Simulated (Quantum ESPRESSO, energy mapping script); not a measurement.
# MnSe: exchange couplings from total energies

Aim: the exchange couplings of MnSe from the energies of a few collinear orders, and the ordering temperature that they give.

Calculated with Quantum ESPRESSO 7.5; PBE with U = 2 eV on Mn d, ortho-atomic projectors; plane waves, U on orthogonalised atomic orbitals unless named otherwise, collinear spin, no spin–orbit coupling.

### 1. Starting point

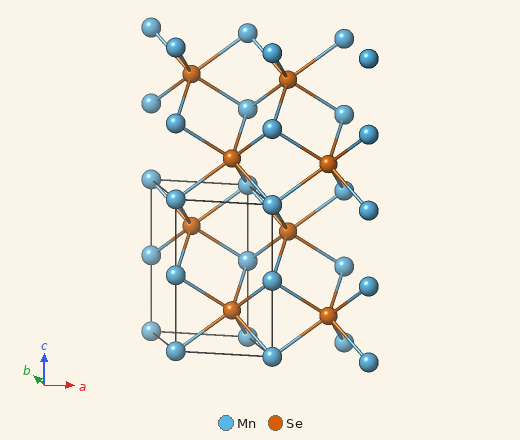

Start, viewed slightly off an axis; manganese blue, selenium orange. 2×1×2 cells are drawn. Bonds to atoms that aren't drawn are left out. Some periodic images of atoms are drawn too.

Structure file:

```cif
data_structure
_symmetry_space_group_name_H-M 'P6_3/mmc'
_symmetry_Int_Tables_number 194
_cell_length_a 3.8594
_cell_length_b 3.8594
_cell_length_c 5.9724
_cell_angle_alpha 90.000
_cell_angle_beta 90.000
_cell_angle_gamma 120.000
_cell_volume 77.04
loop_
_atom_site_label
_atom_site_type_symbol
_atom_site_symmetry_multiplicity
_atom_site_Wyckoff_symbol
_atom_site_fract_x
_atom_site_fract_y
_atom_site_fract_z
_atom_site_occupancy
Mn1 Mn 2 a 0.00000 0.00000 0.00000 1
Se1 Se 2 d 0.66667 0.33333 0.25000 1
```

The cell comes from a database of computed structures, and need not be the one that the compound takes in experiment.

The U corrects the self-interaction that lets semilocal functionals spread d and f electrons too far. Its value here is typed, not computed. These runs use Quantum ESPRESSO.

### 2. Run 1 (parallel; cell A, 4 atoms)

Each cell gets its own parallel run on the same mesh, so that most of the mesh error cancels in the differences.

The potential files are GBRV's for PBE; pw.x takes the functional from them.

The input, pw.in:

```
&control
  calculation = 'scf'
  prefix = 'pw'
  outdir = './tmp/'
  pseudo_dir = './pseudo/'
  verbosity = 'low'
/
&system
  ibrav = 0
  nat = 4
  ntyp = 2
  ecutwfc = 45
  ecutrho = 360
  nbnd = 38
  occupations = 'smearing'
  smearing = 'fd'
  degauss = 0.00367493
  nspin = 2
  starting_magnetization(1) = 0.3000
/
&electrons
  conv_thr = 1.0e-08
  electron_maxstep = 120
  mixing_beta = 0.3
  mixing_mode = 'plain'
/
ATOMIC_SPECIES
  Mn 54.9380 Mn.upf
  Se 78.9710 Se.upf
CELL_PARAMETERS angstrom
  3.85936980 0.00000000 0.00000000
  -1.92968490 3.34231229 0.00000000
  0.00000000 0.00000000 5.97241100
ATOMIC_POSITIONS crystal
  Mn 0.00000000 0.00000000 0.00000000
  Mn 0.00000000 0.00000000 0.50000000
  Se 0.66666667 0.33333333 0.25000000
  Se 0.33333333 0.66666667 0.75000000
K_POINTS automatic
  9 9 5 0 0 0
HUBBARD {ortho-atomic}
U Mn-3d 2
```

Launch:

```
$ OMP_NUM_THREADS=1 mpirun -n 8 pw.x -nk 8 -in pw.in > pw.out
```

Log:

```text
Program PWSCF v.7.5 starts
[...]
unit-cell volume          =     519.8879 (a.u.)^3
     number of atoms/cell      =            4
[...]
number of electrons       =        42.00
     number of Kohn-Sham states=           38
     kinetic-energy cutoff     =      45.0000  Ry
     charge density cutoff     =     360.0000  Ry
     scf convergence threshold =      1.0E-08
[...]
Exchange-correlation= SLA  PW   PBE  PBE
[...]
Hubbard projectors: ortho-atomic
     Hubbard parameters of DFT+U (Dudarev formulation) in eV:
[...]
atomic species   magnetization
[...]
24 Sym. Ops., with inversion, found (12 have fractional translation)
[...]
number of k points=    36  Fermi-Dirac smearing, width (Ry)=  0.0037
[...]
Number of occupied Hubbard levels =   10.0000
     Atomic wfc used for Hubbard projectors are orthogonalized
[...]
iteration #  1     ecut=    45.00 Ry     beta= 0.30
[...]
Number of occupied Hubbard levels =   10.0152
     total energy              =    -509.42179092 Ry
     estimated scf accuracy    <       1.00778838 Ry
     total magnetization       =     9.82 Bohr mag/cell
     absolute magnetization    =     9.82 Bohr mag/cell
     iteration #  2     ecut=    45.00 Ry     beta= 0.30
[...]
total energy              =    -509.62832087 Ry
     estimated scf accuracy    <       0.03294379 Ry
     total magnetization       =     9.73 Bohr mag/cell
     absolute magnetization    =     9.73 Bohr mag/cell
     iteration #  3     ecut=    45.00 Ry     beta= 0.30
[...]
total energy              =    -509.64082808 Ry
     estimated scf accuracy    <       0.01637005 Ry
     total magnetization       =     9.78 Bohr mag/cell
     absolute magnetization    =     9.78 Bohr mag/cell
     iteration #  4     ecut=    45.00 Ry     beta= 0.30
[...]
total energy              =    -509.64231559 Ry
     estimated scf accuracy    <       0.00200352 Ry
     total magnetization       =     9.85 Bohr mag/cell
     absolute magnetization    =     9.85 Bohr mag/cell
     iteration #  5     ecut=    45.00 Ry     beta= 0.30
[...]
total energy              =    -509.64280966 Ry
     estimated scf accuracy    <       0.00007737 Ry
     total magnetization       =     9.84 Bohr mag/cell
     absolute magnetization    =     9.84 Bohr mag/cell
     iteration #  6     ecut=    45.00 Ry     beta= 0.30
[...]
total energy              =    -509.64285696 Ry
     estimated scf accuracy    <       0.00007202 Ry
     total magnetization       =     9.85 Bohr mag/cell
     absolute magnetization    =     9.85 Bohr mag/cell
     iteration #  7     ecut=    45.00 Ry     beta= 0.30
[...]
total energy              =    -509.64287585 Ry
     estimated scf accuracy    <       0.00000449 Ry
     total magnetization       =     9.85 Bohr mag/cell
     absolute magnetization    =     9.85 Bohr mag/cell
     iteration #  8     ecut=    45.00 Ry     beta= 0.30
[...]
total energy              =    -509.64287808 Ry
     estimated scf accuracy    <       0.00000087 Ry
     total magnetization       =     9.85 Bohr mag/cell
     absolute magnetization    =     9.85 Bohr mag/cell
     iteration #  9     ecut=    45.00 Ry     beta= 0.30
[...]
total energy              =    -509.64287828 Ry
     estimated scf accuracy    <       0.00000015 Ry
     total magnetization       =     9.85 Bohr mag/cell
     absolute magnetization    =     9.85 Bohr mag/cell
     iteration # 10     ecut=    45.00 Ry     beta= 0.30
[...]
Magnetic moment per site  (integrated on atomic sphere of radius R)
     atom   1 (R=0.287)  charge= 13.3366  magn=  4.4074
     atom   2 (R=0.287)  charge= 13.3366  magn=  4.4074
     atom   3 (R=0.287)  charge=  4.3121  magn=  0.1449
     atom   4 (R=0.287)  charge=  4.3121  magn=  0.1449
     End of self-consistent calculation
     =================== HUBBARD OCCUPATIONS ===================
     ------------------------ ATOM    1 ------------------------
     Tr[ns(  1)] (up, down, total) =   4.94979  0.38696  5.33675
     Atomic magnetic moment for atom   1 =   4.56284
     SPIN  1
     eigenvalues:
       0.987  0.987  0.987  0.995  0.995
     eigenvectors (columns):
       0.000  0.000  1.000 -0.000  0.000
      -0.756 -0.152  0.000 -0.495 -0.402
       0.152 -0.756  0.000  0.402 -0.495
      -0.125  0.625 -0.000  0.486 -0.598
       0.625  0.125 -0.000 -0.598 -0.486
     occupation matrix ns (before diag.):
       0.987 -0.000 -0.000 -0.000 -0.000
      -0.000  0.990 -0.000  0.000  0.004
      -0.000 -0.000  0.990  0.004 -0.000
      -0.000  0.000  0.004  0.991  0.000
[...]
SPIN  2
     eigenvalues:
[...]
eigenvectors (columns):
[...]
occupation matrix ns (before diag.):
[...]
------------------------ ATOM    2 ------------------------
     Tr[ns(  2)] (up, down, total) =   4.94979  0.38696  5.33675
     Atomic magnetic moment for atom   2 =   4.56284
     SPIN  1
     eigenvalues:
[...]
eigenvectors (columns):
[...]
occupation matrix ns (before diag.):
[...]
SPIN  2
     eigenvalues:
[...]
eigenvectors (columns):
[...]
occupation matrix ns (before diag.):
       0.058 -0.000 -0.000 -0.000 -0.000
      -0.000  0.099 -0.000  0.000  0.048
      -0.000 -0.000  0.099  0.048 -0.000
      -0.000  0.000  0.048  0.066  0.000
      -0.000  0.048 -0.000  0.000  0.066
     Number of occupied Hubbard levels =   10.6735
 ------ SPIN UP ------------
          k = 0.0000 0.0000 0.0000 (  2659 PWs)   bands (ev):
   -72.0818 -72.0776 -40.8422 -40.8219 -40.8219 -40.8169 -40.8169 -40.7871
    -4.4053  -2.9489   3.2226   4.4987   4.4987   4.9199   5.5144   5.5144
     5.6956   5.6956   6.2256   6.2256   7.3246   8.6664   8.6664   9.2675
    10.3973  10.3973  11.4956  12.4248  15.7726  15.7726  18.5740  18.5740
    18.8405  19.4671  19.4671  19.4903  19.6743  20.1887
          k = 0.0000 0.0000 0.1292 (  2646 PWs)   bands (ev):
   -72.0813 -72.0779 -40.8370 -40.8214 -40.8214 -40.8174 -40.8174 -40.7924
    -4.2978  -3.1361   3.5777   4.5904   4.5904   4.9861   5.5634   5.5634
     5.5637   5.5637   6.0989   6.0989   7.1551   8.3706   8.9197   8.9197
    10.2879  10.2879  12.3314  12.6729  15.8082  15.8082  17.5455  17.5455
    18.1350  18.4294  20.3361  20.6208  20.6995  20.8383
          k = 0.0000 0.0000 0.2585 (  2664 PWs)   bands (ev):
   -72.0802 -72.0789 -40.8234 -40.8202 -40.8202 -40.8187 -40.8187 -40.8063
    -3.9941  -3.5596   4.4055   4.8502   4.8502   4.9963   5.2209   5.2209
[...]
17.2674  17.4975  20.6703  21.1162  21.8101  21.8101
          k = 0.0000 0.1283 0.0000 (  2661 PWs)   bands (ev):
[...]
17.7884  19.2257  19.3990  19.7259  20.8936  21.2583
          k = 0.0000 0.1283 0.1292 (  2655 PWs)   bands (ev):
[...]
17.8661  18.9334  19.5141  20.0477  20.9910  21.4066
          k = 0.0000 0.1283 0.2585 (  2657 PWs)   bands (ev):
[...]
17.3203  18.2450  20.3127  21.0807  21.2304  22.1172
          k = 0.0000 0.2566 0.0000 (  2641 PWs)   bands (ev):
[...]
17.5481  18.7901  19.9725  20.4851  21.7052  22.9680
          k = 0.0000 0.2566 0.1292 (  2650 PWs)   bands (ev):
[...]
17.6311  18.3899  19.8461  20.3628  22.0847  23.1577
          k = 0.0000 0.2566 0.2585 (  2636 PWs)   bands (ev):
[...]
17.4891  18.1699  19.5685  20.9198  21.3366  22.4596
          k = 0.0000 0.3849 0.0000 (  2658 PWs)   bands (ev):
[...]
18.3484  19.3047  21.0844  21.6574  21.9633  23.7948
[...]
[... cut ...]
[...]
k = 0.2222 0.5132 0.1292 (  2650 PWs)   bands (ev):
[...]
19.4722  20.9899  21.7830  22.5220  23.0591  24.0625
          k = 0.2222 0.5132 0.2585 (  2665 PWs)   bands (ev):
[...]
19.5979  19.7697  21.9663  22.6270  23.9385  24.6950
          k = 0.3333 0.5774 0.0000 (  2634 PWs)   bands (ev):
[...]
18.6972  21.1498  21.1498  22.3518  22.8653  22.8653
          k = 0.3333 0.5774 0.1292 (  2658 PWs)   bands (ev):
[...]
13.0204  13.0204  14.4967  16.9701  16.9701  17.2874  18.3053  18.9107
    18.9107  20.8496  21.9770  21.9770  22.7990  22.7990
          k = 0.3333 0.5774 0.2585 (  2670 PWs)   bands (ev):
   -67.0936 -67.0920 -35.9674 -35.9465 -35.9387 -35.9387 -35.9365 -35.9365
    -2.7073  -2.7073   5.0340   5.2186   5.2186   5.6614   7.5558   7.5558
    11.5922  11.7063  11.7063  11.9015  12.1855  12.1855  12.5049  12.5049
    13.5797  13.5797  15.4171  15.5739  15.5739  16.6426  18.5802  19.0986
    19.0986  19.2587  21.7212  21.7212  24.3171  24.3171
     the Fermi energy is    10.3174 ev
!    total energy              =    -509.64287843 Ry
     estimated scf accuracy    <          8.8E-09 Ry
     smearing contrib. (-TS)   =      -0.00054713 Ry
     internal energy E=F+TS    =    -509.64233130 Ry
     The total energy is F=E-TS. E is the sum of the following terms:
     one-electron contribution =    -281.72435884 Ry
     hartree contribution      =     156.23726449 Ry
     xc contribution           =    -113.11371813 Ry
     ewald contribution        =    -271.09967681 Ry
     Hubbard energy            =       0.05815798 Ry
     total magnetization       =     9.85 Bohr mag/cell
     absolute magnetization    =     9.85 Bohr mag/cell
     convergence has been achieved in  10 iterations
=------------------------------------------------------------------------------=
   JOB DONE.
=------------------------------------------------------------------------------=
```

The job ended after 19 s (8 MPI ranks of Arm Neoverse V1, shared host; peak memory 1 GiB).

Spin moment in the sphere by atom:

```csv
atom,spin moment in the sphere (μB)
Mn1,4.41
Mn2,4.41
Se3,0.14
Se4,0.14
```

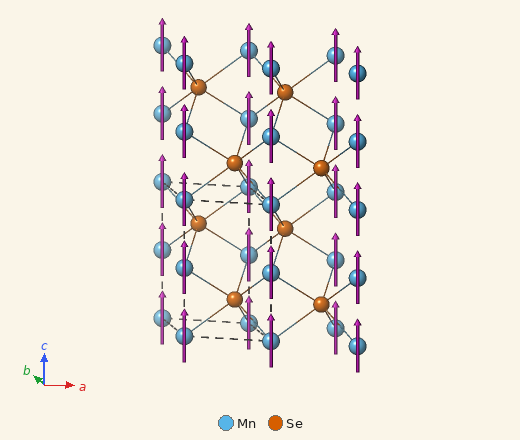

Spin moment in the sphere as arrows, the longest 4.41 μB. Up and down stand for the sign. Arrows give size and sign along the axis of quantisation, drawn up and down the page. Bonds to atoms that aren't drawn are left out. 2×1×2 cells are drawn. Some periodic images of atoms are drawn too.

The run ends ferromagnetic.

### 3. Run 2 (compensated +−; cell A, 4 atoms)

This order reverses 2 of the 2 neighbours at 2.99 Å, 0 of the 6 neighbours at 3.86 Å and 12 of the 12 neighbours at 4.88 Å, counted for an average magnetic atom.

pw.in: that of step 2 with these lines changed.

```diff
@@ -10,6 +10,6 @@
   nat = 4
-  ntyp = 2
+  ntyp = 3
   ecutwfc = 45
   ecutrho = 360
-  nbnd = 38
+  nbnd = 33
   occupations = 'smearing'
@@ -19,2 +19,3 @@
   starting_magnetization(1) = 0.3000
+  starting_magnetization(2) = -0.3000
 /
@@ -27,3 +28,4 @@
 ATOMIC_SPECIES
-  Mn 54.9380 Mn.upf
+  Mn1 54.9380 Mn.upf
+  Mn2 54.9380 Mn.upf
   Se 78.9710 Se.upf
@@ -34,4 +36,4 @@
 ATOMIC_POSITIONS crystal
-  Mn 0.00000000 0.00000000 0.00000000
-  Mn 0.00000000 0.00000000 0.50000000
+  Mn1 0.00000000 0.00000000 0.00000000
+  Mn2 0.00000000 0.00000000 0.50000000
   Se 0.66666667 0.33333333 0.25000000
@@ -41,2 +43,3 @@
 HUBBARD {ortho-atomic}
-U Mn-3d 2
+U Mn1-3d 2
+U Mn2-3d 2
```

Log:

```text
[banner, memory and clock lines left out]
Program PWSCF v.7.5 starts
[...]
unit-cell volume          =     519.8879 (a.u.)^3
     number of atoms/cell      =            4
[...]
number of electrons       =        42.00
     number of Kohn-Sham states=           33
     kinetic-energy cutoff     =      45.0000  Ry
     charge density cutoff     =     360.0000  Ry
     scf convergence threshold =      1.0E-08
[...]
Exchange-correlation= SLA  PW   PBE  PBE
[...]
Hubbard projectors: ortho-atomic
     Hubbard parameters of DFT+U (Dudarev formulation) in eV:
[...]
atomic species   magnetization
[...]
12 Sym. Ops., with inversion, found
[...]
number of k points=    50  Fermi-Dirac smearing, width (Ry)=  0.0037
[...]
Number of occupied Hubbard levels =   10.0000
     Atomic wfc used for Hubbard projectors are orthogonalized
[...]
iteration #  1     ecut=    45.00 Ry     beta= 0.30
[...]
Number of occupied Hubbard levels =   10.0868
     total energy              =    -509.45469506 Ry
     estimated scf accuracy    <       1.00033498 Ry
     total magnetization       =     0.00 Bohr mag/cell
     absolute magnetization    =     9.01 Bohr mag/cell
     iteration #  2     ecut=    45.00 Ry     beta= 0.30
[...]
total energy              =    -509.65853279 Ry
     estimated scf accuracy    <       0.03278409 Ry
     total magnetization       =     0.00 Bohr mag/cell
     absolute magnetization    =     9.02 Bohr mag/cell
     iteration #  3     ecut=    45.00 Ry     beta= 0.30
[...]
total energy              =    -509.67201128 Ry
     estimated scf accuracy    <       0.01718361 Ry
     total magnetization       =     0.00 Bohr mag/cell
     absolute magnetization    =     9.04 Bohr mag/cell
[...]
total energy              =    -509.67486484 Ry
[...]
iteration # 10     ecut=    45.00 Ry     beta= 0.30
[...]
total energy              =    -509.67486502 Ry
     estimated scf accuracy    <       0.00000001 Ry
     total magnetization       =     0.00 Bohr mag/cell
     absolute magnetization    =     9.08 Bohr mag/cell
     iteration # 11     ecut=    45.00 Ry     beta= 0.30
[...]
Magnetic moment per site  (integrated on atomic sphere of radius R)
     atom   1 (R=0.287)  charge= 13.3519  magn=  4.2782
     atom   2 (R=0.287)  charge= 13.3519  magn= -4.2783
     atom   3 (R=0.287)  charge=  4.2994  magn=  0.0000
     atom   4 (R=0.287)  charge=  4.2994  magn=  0.0000
     End of self-consistent calculation
     =================== HUBBARD OCCUPATIONS ===================
     ------------------------ ATOM    1 ------------------------
     Tr[ns(  1)] (up, down, total) =   4.93201  0.46534  5.39735
     Atomic magnetic moment for atom   1 =   4.46667
     SPIN  1
     eigenvalues:
       0.977  0.985  0.985  0.993  0.993
     eigenvectors (columns):
      -1.000 -0.000 -0.000  0.000  0.000
      -0.000 -0.710 -0.181  0.506 -0.455
[...]
occupation matrix ns (before diag.):
[...]
SPIN  2
     eigenvalues:
[...]
eigenvectors (columns):
[...]
occupation matrix ns (before diag.):
[...]
------------------------ ATOM    2 ------------------------
     Tr[ns(  2)] (up, down, total) =   0.46533  4.93201  5.39734
     Atomic magnetic moment for atom   2 =  -4.46668
     SPIN  1
     eigenvalues:
[...]
eigenvectors (columns):
[...]
occupation matrix ns (before diag.):
[...]
SPIN  2
     eigenvalues:
[...]
eigenvectors (columns):
[...]
occupation matrix ns (before diag.):
[...]
-0.000  0.000 -0.004  0.989  0.000
      -0.000 -0.004 -0.000  0.000  0.989
     Number of occupied Hubbard levels =   10.7947
     Number of k-points >= 100: set verbosity='high' to print the bands.
     the Fermi energy is    10.3397 ev
!    total energy              =    -509.67486508 Ry
     estimated scf accuracy    <          6.7E-09 Ry
     smearing contrib. (-TS)   =      -0.00000003 Ry
     internal energy E=F+TS    =    -509.67486506 Ry
     The total energy is F=E-TS. E is the sum of the following terms:
     one-electron contribution =    -281.96843247 Ry
     hartree contribution      =     156.39239722 Ry
     xc contribution           =    -113.06820923 Ry
     ewald contribution        =    -271.09967681 Ry
     Hubbard energy            =       0.06905623 Ry
     total magnetization       =    -0.00 Bohr mag/cell
     absolute magnetization    =     9.08 Bohr mag/cell
     convergence has been achieved in  11 iterations
```

The job ended after 27 s (8 MPI ranks; peak memory 1.1 GiB; 3.6 min of CPU time).

Spin moment in the sphere by atom:

```csv
atom,spin moment in the sphere (μB)
Mn1,4.28
Mn2,-4.28
Se3,0.00
Se4,0.00
```

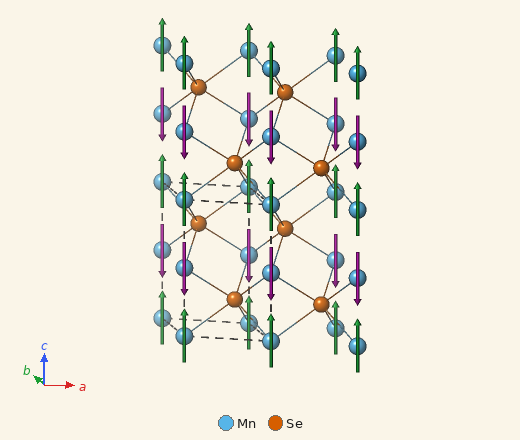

Spin moment in the sphere as arrows, the longest 4.28 μB. Up and down stand for the sign. Arrows give size and sign along the axis of quantisation, drawn up and down the page. The two directions have two colours. Bonds to atoms that aren't drawn are left out. 2×1×2 cells are drawn. Some periodic images of atoms are drawn too.

The run ends antiferromagnetic, 219.46 meV a magnetic atom below the parallel order of its cell.

### 4. Run 3 (parallel; cell B, 8 atoms)

The parallel order again, as the reference for this cell.

The input, pw.in:

```
&control
  calculation = 'scf'
  prefix = 'pw'
  outdir = './tmp/'
  pseudo_dir = './pseudo/'
  verbosity = 'low'
/
&system
  ibrav = 0
  nat = 8
  ntyp = 2
  ecutwfc = 45
  ecutrho = 360
  nbnd = 71
  occupations = 'smearing'
  smearing = 'fd'
  degauss = 0.00367493
  nspin = 2
  starting_magnetization(1) = 0.3000
/
&electrons
  conv_thr = 2.0e-08
  electron_maxstep = 120
  mixing_beta = 0.3
  mixing_mode = 'plain'
/
ATOMIC_SPECIES
  Mn 54.9380 Mn.upf
  Se 78.9710 Se.upf
CELL_PARAMETERS angstrom
  -3.85936980 0.00000000 0.00000000
  0.00000000 0.00000000 -5.97241100
  0.00000000 -6.68462458 0.00000000
ATOMIC_POSITIONS crystal
  Mn 0.50000000 0.00000000 0.50000000
  Mn 0.00000000 0.00000000 0.00000000
  Mn 0.50000000 0.50000000 0.50000000
  Mn 0.00000000 0.50000000 0.00000000
  Se 0.00000000 0.75000000 0.33333333
  Se 0.50000000 0.75000000 0.83333333
  Se 0.50000000 0.25000000 0.16666667
  Se 0.00000000 0.25000000 0.66666667
K_POINTS automatic
  8 5 5 0 0 0
HUBBARD {ortho-atomic}
U Mn-3d 2
```

Log:

```text
[banner, memory and clock lines left out]
Program PWSCF v.7.5 starts
[...]
unit-cell volume          =    1039.7758 (a.u.)^3
     number of atoms/cell      =            8
[...]
number of electrons       =        84.00
     number of Kohn-Sham states=           71
     kinetic-energy cutoff     =      45.0000  Ry
     charge density cutoff     =     360.0000  Ry
[...]
The total energy is F=E-TS. E is the sum of the following terms:
     one-electron contribution =    -563.44677974 Ry
     hartree contribution      =     312.47336299 Ry
     xc contribution           =    -226.22778322 Ry
     ewald contribution        =    -542.19935362 Ry
     Hubbard energy            =       0.11628775 Ry
     total magnetization       =    19.71 Bohr mag/cell
     absolute magnetization    =    19.71 Bohr mag/cell
     convergence has been achieved in  12 iterations
[key lines of the parts left out:]
!    total energy              =   -1019.28549999 Ry
the Fermi energy is    10.3052 ev
```

The job ended after 3.2 min (8 MPI ranks; peak memory 2.3 GiB; 26 min of CPU time).

The run ends ferromagnetic. For each magnetic atom its energy differs from the parallel run of the first cell by 1.11 meV, an error that one common reference would have brought in.

(Part 1 of 2 ends here.)

[Logs and program files are shortened in this print: banners, set-up blocks, solver, clock and traceback lines can be left out without a mark of their own.]

[Logs are printed without paths, hosts, clocks, repeated set-up lines and the standing remarks that a program may print on its own settings, such as how far it seeks lower states.]

[Hosts, paths, dates, database ids (printed as entryN), source tags and the programs' standing remarks are cut or masked in the printed files.]

[Where a cell is said to come from a database of computed structures, the database is the Materials Project.]
